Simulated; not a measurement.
# C2H8AlNO: single points with varied inputs

Aim: run C2H8AlNO under a spread of inputs, and see what each costs and gives.

The runs use an electronic-structure code, Gaussian basis; the settings change from run to run.

### 1 The geometry

The structure was relaxed beforehand with PBE0-D4 in a triple-zeta def2 set.

13 atoms, charge 0, spin multiplicity 1.

Atoms are counted from 1 here; the program's logs count them from 0.

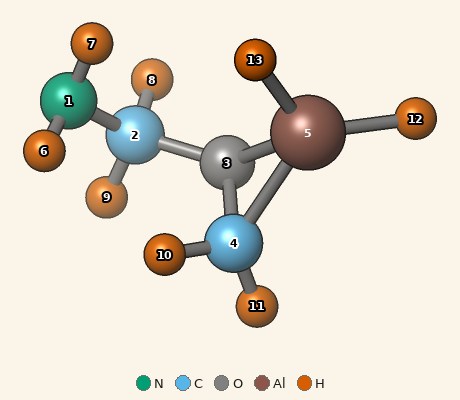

The structure; nitrogen teal, carbon blue, oxygen grey, aluminium brown, hydrogen orange; atoms are numbered from 1 in the order of the file.

### 2 SPW92/def2-SVPD

Set apart from the defaults: a grid of angular degree 23, high accuracy.

The input, in.yaml:

```yaml
crystal:
  periodic: [false, false, false]
  atoms:
    - {symbol: N, position_ang: [-1.186336, -1.031563, 0.983258]}
    - {symbol: C, position_ang: [0.098411, -1.274033, 0.462771]}
    - {symbol: O, position_ang: [0.667267, -0.234158, -0.373552]}
    - {symbol: C, position_ang: [0.943752, 1.101917, 0.215876]}
    - {symbol: Al, position_ang: [0.049155, 1.191204, -1.514562]}
    - {symbol: H, position_ang: [-1.216533, -0.298442, 1.676391]}
    - {symbol: H, position_ang: [-1.881312, -0.859743, 0.269627]}
    - {symbol: H, position_ang: [0.082012, -2.148031, -0.189791]}
    - {symbol: H, position_ang: [0.807971, -1.432539, 1.277919]}
    - {symbol: H, position_ang: [0.341211, 1.248506, 1.113710]}
    - {symbol: H, position_ang: [2.007232, 1.174310, 0.434134]}
    - {symbol: H, position_ang: [0.847296, 1.246128, -2.882276]}
    - {symbol: H, position_ang: [-1.539925, 1.281745, -1.458504]}
basis:
  gaussian: {orbitals: def2-SVPD, final_grid: {core_spheres: 8, valence_spheres: 7, degree: 23}}
hamiltonian: {xc: {name: SPW92}}
accuracy: high
```

On the command line:

```
dft run in.yaml --threads 4 --pin off --events-out ev --progress --plain --max-ram 10444MiB
```

Output:

```text
Functional definition: SPW92
  name "SPW92"
  cite "Dirac, Proc. Camb. Phil. Soc. 26, 376 (1930) doi:10.1017/S0305004100016108"
  cite "Slater, Phys. Rev. 81, 385 (1951) doi:10.1103/PhysRev.81.385"
  cite "Perdew & Wang, Phys. Rev. B 45, 13244 (1992) doi:10.1103/PhysRevB.45.13244"
  exchange = slater_x
  correlation = pw_c
3509 factors; integrals over basis functions are off by at most 3.4e-9 eV
mean field evaluation 1: about -12243.5205 eV, gradient 7.2e1 eV
mean field evaluation 2: about -12210.9862 eV, gradient 1.3e2 eV
mean field evaluation 4: about -12254.9238 eV, gradient 1.6e1 eV
mean field evaluation 8: about -12255.3673 eV, gradient 6.2e-1 eV
mean field evaluation 16: about -12255.3683 eV, gradient 3.7e-5 eV
mean field -12255.36831388 eV, -450.3764785479 hartree, gradient 3.7e-8 eV, S^2 0.000000; 0 other end points of the search recorded, 0 dependent functions left out
reference -12255.36831935 eV, -450.3764787490 hartree; 24, 24 occupied and 147, 147 virtual orbitals, 3509 factors
Total energy: -12255.36831935 eV, -450.3764787490 hartree
```

Run time: 3.8 s. Hardware: 4 threads of Oxide Virtual Turin-like, shared host; peak memory 0.75 GiB.

### 3 CAM-B3LYP/cc-pVTZ

Options: D4 dispersion, high accuracy.

Edit in.yaml of step 2 so:

```diff
@@ -17,4 +17,4 @@
 basis:
-  gaussian: {orbitals: def2-SVPD, final_grid: {core_spheres: 8, valence_spheres: 7, degree: 23}}
-hamiltonian: {xc: {name: SPW92}}
+  gaussian: {orbitals: cc-pVTZ}
+hamiltonian: {xc: {name: CAM-B3LYP}, dispersion: d4}
 accuracy: high
```

Same command.

Output:

```text
Functional definition: CAM-B3LYP
  name "CAM-B3LYP"
  cite "Yanai, Tew & Handy, Chem. Phys. Lett. 393, 51 (2004) doi:10.1016/j.cplett.2004.06.011"
  cite "Iikura, Tsuneda, Yanai & Hirao, J. Chem. Phys. 115, 3540 (2001) doi:10.1063/1.1383587"
  cite "Becke, Phys. Rev. A 38, 3098 (1988) doi:10.1103/PhysRevA.38.3098"
  cite "Lee, Yang & Parr, Phys. Rev. B 37, 785 (1988) doi:10.1103/PhysRevB.37.785"
  cite "Vosko, Wilk & Nusair, Can. J. Phys. 58, 1200 (1980) doi:10.1139/p80-159"
  parameter alpha = 0.19
  parameter beta = 0.46
  parameter omega = 0.33/bohr
  parameter ac = 0.81
  # Exact exchange under (alpha + beta erf(omega r))/r, Becke's under what is left of 1/r.
  exchange = (1 - alpha - beta)*b88_x + beta*b88_x_sr(omega) + alpha*exact_x + beta*exact_x_lr(omega)
  correlation = (1 - ac)*vwn5_c + ac*lyp_c
4897 factors; integrals over basis functions are off by at most 5.5e-9 eV
642 factors; integrals over basis functions are off by at most 2.6e-9 eV
mean field evaluation 1: about -12331.0816 eV, gradient 5.7e1 eV
mean field evaluation 2: about -12330.7396 eV, gradient 5.9e1 eV
mean field evaluation 4: about -12337.3996 eV, gradient 3.6e0 eV
mean field evaluation 8: about -12337.5508 eV, gradient 1.5e-1 eV
mean field evaluation 16: about -12337.5509 eV, gradient 1.2e-4 eV
mean field -12337.55088710 eV, -453.3966324085 hartree, gradient 5.3e-8 eV, S^2 0.000000; 0 other end points of the search recorded, 0 dependent functions left out
reference -12337.55090999 eV, -453.3966332498 hartree; 24, 24 occupied and 242, 242 virtual orbitals, 4897 factors
Total energy: -12337.76897375 eV, -453.4046469450 hartree
```

It took 21 s on 4 threads of Oxide Virtual Turin-like, shared host; peak memory 2.6 GiB.

### 4 SVWN5/ANO-RCC-VTZP

This run has density fitting with def2-universal-jkfit, a point charge of -1.00 e beside it, relativity set to none.

Edit in.yaml of step 3 so:

```diff
@@ -17,4 +17,3 @@
 basis:
-  gaussian: {orbitals: cc-pVTZ}
-hamiltonian: {xc: {name: CAM-B3LYP}, dispersion: d4}
-accuracy: high
+  gaussian: {orbitals: ANO-RCC-VTZP, fitting: {mean_field: def2-universal-jkfit}, point_charges: [{charge: -1.00, position_ang: [6.661, 0.528, -0.498]}]}
+hamiltonian: {xc: {name: SVWN5}, pseudopotentials: {relativity: none}}
```

Same command.

Output:

```text
Functional definition: SVWN5
  name "SVWN5"
  cite "Dirac, Proc. Camb. Phil. Soc. 26, 376 (1930) doi:10.1017/S0305004100016108"
  cite "Slater, Phys. Rev. 81, 385 (1951) doi:10.1103/PhysRev.81.385"
  cite "Vosko, Wilk & Nusair, Can. J. Phys. 58, 1200 (1980) doi:10.1139/p80-159"
  exchange = slater_x
  correlation = vwn5_c
576 factors; integrals over basis functions are off by at most 9.9e-1 eV
mean field evaluation 1: about -12247.1571 eV, gradient 8.3e1 eV
mean field evaluation 2: about -12201.5534 eV, gradient 1.5e2 eV
mean field evaluation 4: about -12261.1075 eV, gradient 2.1e1 eV
mean field evaluation 8: about -12261.8286 eV, gradient 1.3e-1 eV
mean field evaluation 16: about -12261.8254 eV, gradient 6.4e-5 eV
mean field -12261.82535598 eV, -450.6137704687 hartree, gradient 6.4e-5 eV, S^2 0.000000; 0 other end points of the search recorded, 0 dependent functions left out
reference -12261.82543509 eV, -450.6137733759 hartree; 24, 24 occupied and 242, 242 virtual orbitals, 576 factors
WARN: the results are in doubt because the basis set is contracted for relativity, which is off
Total energy: -12261.82543509 eV, -450.6137733759 hartree
In doubt: the basis set is contracted for relativity, which is off
```

Wall time 2.2 s (4 threads of Oxide Virtual Turin-like, shared host).

### 5 wPBEh/def2-SVPD

Set apart from the defaults: charge +1, multiplicity 2.

Edit in.yaml of step 4 so:

```diff
@@ -17,3 +17,5 @@
 basis:
-  gaussian: {orbitals: ANO-RCC-VTZP, fitting: {mean_field: def2-universal-jkfit}, point_charges: [{charge: -1.00, position_ang: [6.661, 0.528, -0.498]}]}
-hamiltonian: {xc: {name: SVWN5}, pseudopotentials: {relativity: none}}
+  gaussian: {orbitals: def2-SVPD}
+total_charge: 1
+magnetization: {spin_polarized: true, initial_magnetization: 1}
+hamiltonian: {xc: {name: wPBEh}}
```

Same command.

Output:

```text
Functional definition: wPBEh
  name "wPBEh"
  cite "Heyd, Scuseria & Ernzerhof, J. Chem. Phys. 118, 8207 (2003) doi:10.1063/1.1564060"
  cite "Krukau, Vydrov, Izmaylov & Scuseria, J. Chem. Phys. 125, 224106 (2006) doi:10.1063/1.2404663"
  cite "Heyd & Scuseria, J. Chem. Phys. 120, 7274 (2004) doi:10.1063/1.1668634"
  cite "Ernzerhof & Perdew, J. Chem. Phys. 109, 3313 (1998) doi:10.1063/1.476928"
  cite "Perdew, Burke & Ernzerhof, Phys. Rev. Lett. 77, 3865 (1996) doi:10.1103/PhysRevLett.77.3865"
  parent pbe
  parameter a = 0.25
  parameter omega = 0.11/bohr
  exchange = wpbe_x - a*pbe_x_sr(omega) + a*exact_x_sr(omega)
  correlation = pbe_c
1455 factors; their error is unknown
206 factors; integrals over basis functions are off by at most 3.9e-7 eV
mean field evaluation 1: about -12295.8071 eV, gradient 6.0e1 eV
mean field evaluation 2: about -12183.1075 eV, gradient 1.4e2 eV
mean field evaluation 4: about -12309.1819 eV, gradient 2.5e1 eV
mean field evaluation 8: about -12313.4147 eV, gradient 3.2e0 eV
mean field evaluation 16: about -12313.5259 eV, gradient 2.0e-1 eV
mean field evaluation 32: about -12313.5260 eV, gradient 1.8e-5 eV
mean field -12313.52604885 eV, -452.5137358873 hartree, gradient 5.4e-6 eV, S^2 0.756787; 6 other end points of the search recorded, 0 dependent functions left out
reference -12313.52610197 eV, -452.5137378397 hartree; 24, 23 occupied and 147, 148 virtual orbitals, 1455 factors
Total energy: -12313.52610197 eV, -452.5137378397 hartree
```

Wall time 13 s (4 threads of Oxide Virtual Turin-like, shared host); peak memory 0.65 GiB.

⟨S²⟩ 0.757.

### 6 wB97X/def2-SVP

Set apart from the defaults: relativity set to scalar.

Edit in.yaml of step 5 so:

```diff
@@ -17,5 +17,4 @@
 basis:
-  gaussian: {orbitals: def2-SVPD}
-total_charge: 1
-magnetization: {spin_polarized: true, initial_magnetization: 1}
-hamiltonian: {xc: {name: wPBEh}}
+  gaussian: {orbitals: def2-SVP}
+hamiltonian: {xc: {name: wB97X}, pseudopotentials: {relativity: scalar}}
+output: {forces: true}
```

The command is unchanged.

Output:

```text
Functional definition: wB97X
  name "wB97X"
  cite "Chai & Head-Gordon, J. Chem. Phys. 128, 084106 (2008) doi:10.1063/1.2834918"
  cite "Becke, J. Chem. Phys. 107, 8554 (1997) doi:10.1063/1.475007"
  parameter omega = 0.3/bohr
  parameter cx = 0.157706
  parameter cx1 = 0.726479
  parameter cx2 = 1.04760
  parameter cx3 = -5.70635
  parameter cx4 = 13.2794
  parameter css1 = -4.33879
  parameter css2 = 18.2308
  parameter css3 = -31.7430
  parameter css4 = 17.2901
  parameter cos1 = 2.37031
  parameter cos2 = -11.3995
  parameter cos3 = 6.58405
  parameter cos4 = -3.78132
  # The coefficients of nought are those of the uniform gas.
  exchange = spin_sum(e_x_unif_sr(omega)*poly(b97_u_x, 1 - cx, cx1, cx2, cx3, cx4)) + cx*exact_x_sr(omega)
      + exact_x_lr(omega)
  correlation = spin_sum(e_c_pw_same_spin*poly(b97_u_same, 1, css1, css2, css3, css4))
      + integral(e_c_pw_opposite_spin*poly(b97_u_opposite, 1, cos1, cos2, cos3, cos4))
1136 factors; integrals over basis functions are off by at most 1.5e-3 eV
334 factors; integrals over basis functions are off by at most 1.0e-5 eV
mean field evaluation 1: about -12339.3991 eV, gradient 4.1e1 eV
mean field evaluation 2: about -12340.8974 eV, gradient 3.4e1 eV
mean field evaluation 4: about -12343.0178 eV, gradient 2.2e0 eV
mean field evaluation 8: about -12343.2056 eV, gradient 9.4e-2 eV
mean field evaluation 16: about -12343.2057 eV, gradient 7.9e-5 eV
mean field -12343.20566181 eV, -453.6044415463 hartree, gradient 7.9e-5 eV, S^2 0.000000; 0 other end points of the search recorded, 0 dependent functions left out
the calculation of the forces begins
reference -12343.20562722 eV, -453.6044402751 hartree; 24, 24 occupied and 90, 90 virtual orbitals, 1136 factors
Total energy: -12343.20562722 eV, -453.6044402751 hartree
Relativity: scalar
Atom 0 at    -1.186336    -1.031563     0.983258 Å, force     0.122194    -0.147085     0.014855 eV/Å
Atom 1 at     0.098411    -1.274033     0.462771 Å, force    -0.077218     0.209196    -0.140036 eV/Å
Atom 2 at     0.667267    -0.234158    -0.373552 Å, force    -0.069942    -0.129973     0.249309 eV/Å
Atom 3 at     0.943752     1.101917     0.215876 Å, force    -0.080600    -0.072656    -0.339458 eV/Å
Atom 4 at     0.049155     1.191204    -1.514562 Å, force    -0.048909     0.114478    -0.229752 eV/Å
Atom 5 at    -1.216533    -0.298442     1.676391 Å, force    -0.032128     0.207127     0.189639 eV/Å
Atom 6 at    -1.881312    -0.859743     0.269627 Å, force    -0.216842     0.030857    -0.176349 eV/Å
Atom 7 at     0.082012    -2.148031    -0.189791 Å, force     0.032898    -0.251066    -0.170660 eV/Å
Atom 8 at     0.807971    -1.432539     1.277919 Å, force     0.225794    -0.061139     0.213406 eV/Å
Atom 9 at     0.341211     1.248506     1.113710 Å, force    -0.183414     0.015151     0.299866 eV/Å
Atom 10 at     2.007232     1.174310     0.434134 Å, force     0.346250     0.054334     0.077560 eV/Å
Atom 11 at     0.847296     1.246128    -2.882276 Å, force    -0.021417     0.027849     0.015588 eV/Å
Atom 12 at    -1.539925     1.281745    -1.458504 Å, force     0.003334     0.002926    -0.003969 eV/Å
Dipole moment:    -0.029076    -0.169257     0.462515 e Å
```

It took 4.6 s on 4 threads of Oxide Virtual Turin-like, shared host.

Largest force 0.359 eV/Å, dipole 2.37 D.

(Continued in part 2 of 2.)
